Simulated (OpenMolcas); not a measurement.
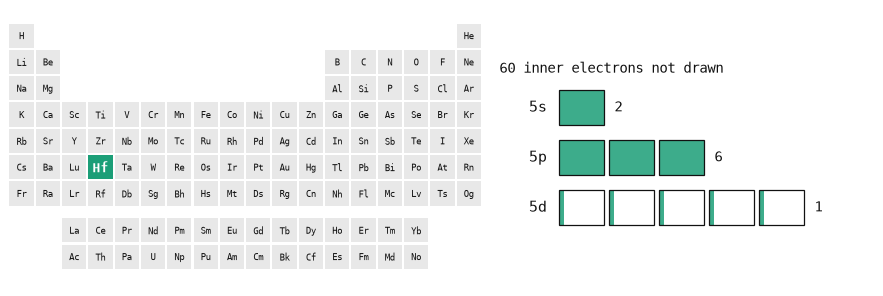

Fig. 1: Left, the place of hafnium in the periodic table; right, the outer shells of the leading configuration of the lowest level: a box for each of the 2l + 1 orbitals, shaded by the share of the shell that is filled, with the electron count at the right.

**Run report: Hf³⁺, multiconfigurational calculation**

Hf³⁺. Computed at this level: state-averaged SS-RASPT2, IPEA shift 0.25, imaginary shift 0.1 hartree, closed shells 5s 5p correlated, active space 1 electron in the shells 5d 6s 6p; RAS3 6p with at most 1 electron, basis ANO-RCC-VDZP, DKH2 scalar Hamiltonian, spin-orbit coupling by RASSI with atomic mean-field integrals (OpenMolcas).

### Input
```
&GATEWAY
Coord
1

Hf 0.0 0.0 0.0
Basis=ANO-RCC-VDZP
Group=XYZ
NoMove
AngMom=0.0 0.0 0.0
AMFI
&SEWARD
&RASSCF
FileOrb=start.orb
Symmetry=1
Spin=2
nActEl=1 0 0
Inactive=15 19
Ras2=6 0
CIRoot=6 6 1
SDav=6
CIMx=300
Iter=120 100
PrWF=0.3
OrbListing=Nothing
MaxOrb=0
Atom
>>> COPY $Project.JobIph JOBPRE
&RASSCF
FileOrb=start.orb
Symmetry=1
Spin=2
nActEl=1 0 1
Inactive=15 19
Ras2=6 0
Ras3=0 3
CIRoot=6 6 1
SDav=6
CIMx=300
Iter=120 100
PrWF=0.3
OrbListing=Nothing
MaxOrb=0
Thrs=2.0e-7 1.0e-1 5.0e-4
Atom
>>> COPY $Project.JobIph JOB001
&RASSCF
FileOrb=start.orb
Symmetry=2
Spin=2
nActEl=1 0 1
Inactive=15 19
Ras2=6 0
Ras3=0 3
CIRoot=3 3 1
SDav=3
CIMx=300
Iter=120 100
PrWF=0.3
OrbListing=Nothing
MaxOrb=0
Thrs=2.0e-7 1.0e-1 5.0e-4
Atom
>>> COPY $Project.JobIph JOB002
&RASSI
NrOfJobIphs=2 6 3
1 2 3 4 5 6
1 2 3
IphNames
JOB001
JOB002
EJob
SpinOrbit
DIPRint=1.0
SOCoupling=1000.0
Subsets=2
MEES
Property=10
'ANGMOM' 1 'ANGMOM' 2 'ANGMOM' 3 'MLTPL  1' 1 'MLTPL  1' 2 'MLTPL  1' 3
'AMFI' 1 'AMFI' 2 'AMFI' 3 'MLTPL  2' 6
SOProperty=3
'ANGMOM' 1 'ANGMOM' 2 'ANGMOM' 3
>>> COPY JOB001 $Project.JobIph
&CASPT2
Multistate=6 1 2 3 4 5 6
Frozen=14 16
IPEA=0.25
Imaginary=0.1
MaxIter=60
WThr=0.0 0.3 0.05
PrWF=0.5
NoMix
>>> COPY JOB002 $Project.JobIph
&CASPT2
Multistate=3 1 2 3
Frozen=14 16
IPEA=0.25
Imaginary=0.1
MaxIter=60
WThr=0.0 0.3 0.05
PrWF=0.5
NoMix
```

The file start.orb holds starting orbitals from an earlier step. A driver script formed the levels outside the program, from RASSI's spin-orbit matrix and the CASPT2 energies (for multi-state variants, the effective Hamiltonian), averaged over the components of each term or state. The log and the time are those of the CASPT2 step.

Hardware: 1 CPU thread, shared host.

### Log (extracts)
```
--- CASPT2 ---
Orbital specifications:
      -----------------------

      Symmetry species                           1   2
                                                ag  au
      Frozen orbitals                           14  16
      Inactive orbitals                          1   3
      Active orbitals                            6   3
      Secondary orbitals                        15  10
      Deleted orbitals                           0   0
      Number of basis functions                 36  32
Type of calculation                        MS-CASPT2
      Fock operator                              state-specific
      IPEA shift                                 0.25
      Real shift                                 0.00
      Imaginary shift                            0.10
      The input orbitals will be transformed to quasi-canonical
Reference energy:      -15062.5024014648
      E2 (Non-variational):      -0.1449757185
      Shift correction:          -0.0000620674
      E2 (Variational):          -0.1450377859
      Total energy:          -15062.6474392507
      Residual norm:              0.0000004133
      Reference weight:           0.97273
      Contributions to the CASPT2 correlation energy
      Active & Virtual Only:         -0.0000000000
      One Inactive Excited:          -0.0225691902
      Two Inactive Excited:          -0.1224065283
Reference energy:      -15062.5024014648
      E2 (Non-variational):      -0.1449641137
      Shift correction:          -0.0000620357
      E2 (Variational):          -0.1450261494
      Total energy:          -15062.6474276142
      Residual norm:              0.0000004143
      Reference weight:           0.97274
      Contributions to the CASPT2 correlation energy
      Active & Virtual Only:         -0.0000000000
      One Inactive Excited:          -0.0225573107
      Two Inactive Excited:          -0.1224068030
::    CASPT2 Root  1     Total energy: -15062.64743925
::    CASPT2 Root  2     Total energy: -15062.64742761
::    CASPT2 Root  3     Total energy: -15062.64742761
::    CASPT2 Root  4     Total energy: -15062.64742761
::    CASPT2 Root  5     Total energy: -15062.64742760
::    CASPT2 Root  6     Total energy: -15062.57054136
::    MS-CASPT2 Root  1     Total energy: -15062.64743926
::    MS-CASPT2 Root  2     Total energy: -15062.64742774
::    MS-CASPT2 Root  3     Total energy: -15062.64742763
::    MS-CASPT2 Root  4     Total energy: -15062.64742761
::    MS-CASPT2 Root  5     Total energy: -15062.64742746
::    MS-CASPT2 Root  6     Total energy: -15062.57054136
--- CASPT2 ---
Orbital specifications:
      -----------------------

      Symmetry species                           1   2
                                                ag  au
      Frozen orbitals                           14  16
      Inactive orbitals                          1   3
      Active orbitals                            6   3
      Secondary orbitals                        15  10
      Deleted orbitals                           0   0
      Number of basis functions                 36  32
Type of calculation                        MS-CASPT2
      Fock operator                              state-specific
      IPEA shift                                 0.25
      Real shift                                 0.00
      Imaginary shift                            0.10
      The input orbitals will be transformed to quasi-canonical
Reference energy:      -15062.1943299851
      E2 (Non-variational):      -0.1466109376
      Shift correction:          -0.0000783311
      E2 (Variational):          -0.1466892687
      Total energy:          -15062.3410192537
      Residual norm:              0.0000000404
      Reference weight:           0.96982
      Contributions to the CASPT2 correlation energy
      Active & Virtual Only:          0.0000000000
      One Inactive Excited:          -0.0120909857
      Two Inactive Excited:          -0.1345199519
Reference energy:      -15062.1943299849
      E2 (Non-variational):      -0.1466109376
      Shift correction:          -0.0000783311
      E2 (Variational):          -0.1466892687
      Total energy:          -15062.3410192535
      Residual norm:              0.0000000404
      Reference weight:           0.96982
      Contributions to the CASPT2 correlation energy
      Active & Virtual Only:          0.0000000000
      One Inactive Excited:          -0.0120909857
      Two Inactive Excited:          -0.1345199519
::    CASPT2 Root  1     Total energy: -15062.34101925
::    CASPT2 Root  2     Total energy: -15062.34101925
::    CASPT2 Root  3     Total energy: -15062.34101925
::    MS-CASPT2 Root  1     Total energy: -15062.34101925
::    MS-CASPT2 Root  2     Total energy: -15062.34101925
::    MS-CASPT2 Root  3     Total energy: -15062.34101925
```

### Spin-orbit levels, grouped by J and assigned

```tsv
Configuration	Level	E (eV)	LS purity (%)	Landé g
5d	²D₃/₂	0	100	0.800
5d	²D₅/₂	0.7175	100	1.200
6s	²S₁/₂	2.523	100	2.002
6p	²P°₁/₂	8.209	100	0.666
6p	²P°₃/₂	9.048	100	1.334
```

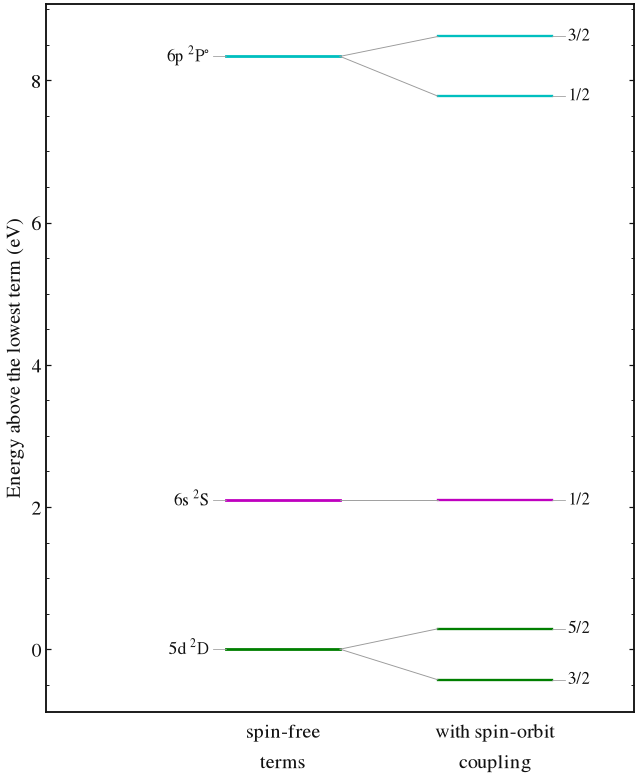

Fig. 2: Terms of Hf IV (Hf³⁺) without and with spin-orbit coupling; numbers at the right are J. 5d ²D (at 0) splits over 0.718 eV into J = 3/2, 5/2 from the bottom up (normal); 6s ²S (at 2.09 eV) gives the one level J = 1/2; 6p ²P° (at 8.34 eV) splits over 0.839 eV into J = 1/2, 3/2 from the bottom up (normal). The ground level lies 0.431 eV below the lowest term.

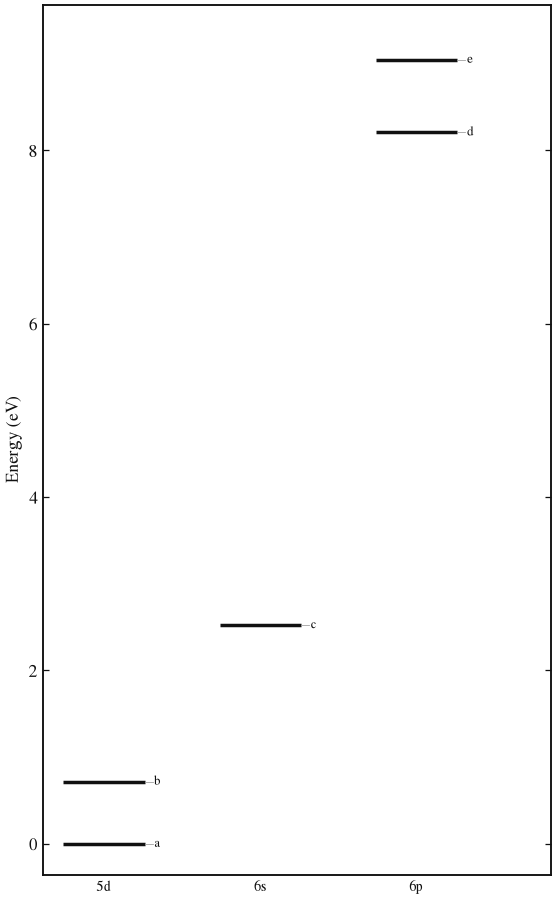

Fig. 3: The lowest computed levels of Hf³⁺ (hafnium, Z = 72), 5 of them lettered. a: 5d ²D₃/₂ at 0; b: 5d ²D₅/₂ at 0.718 eV; c: 6s ²S₁/₂ at 2.52 eV; d: 6p ²P°₁/₂ at 8.21 eV; e: 6p ²P°₃/₂ at 9.05 eV.

### Key numbers

| quantity | value |
| --- | --- |
| outcome | converged |
| lowest level | 5d ²D₃/₂ |
| first excited level | 5d ²D₅/₂, 5,787 cm⁻¹ |
| energy of the lowest spin-free term | −15062.64743 hartree |
| energy of the lowest spin-orbit level | −15062.66325 hartree |
| CASPT2 correlation energy | −0.1450 hartree |
| largest spread among components of a term | 2.6 cm⁻¹ |
| lowest reference weight | 0.968 |
| wall time | 3.4 s |

### Remarks

The run is of multi-state type; this report uses its single-state energies. Caveats: small basis contracted for the neutral atom, rough for a high charge; only configurations of the active space are included.
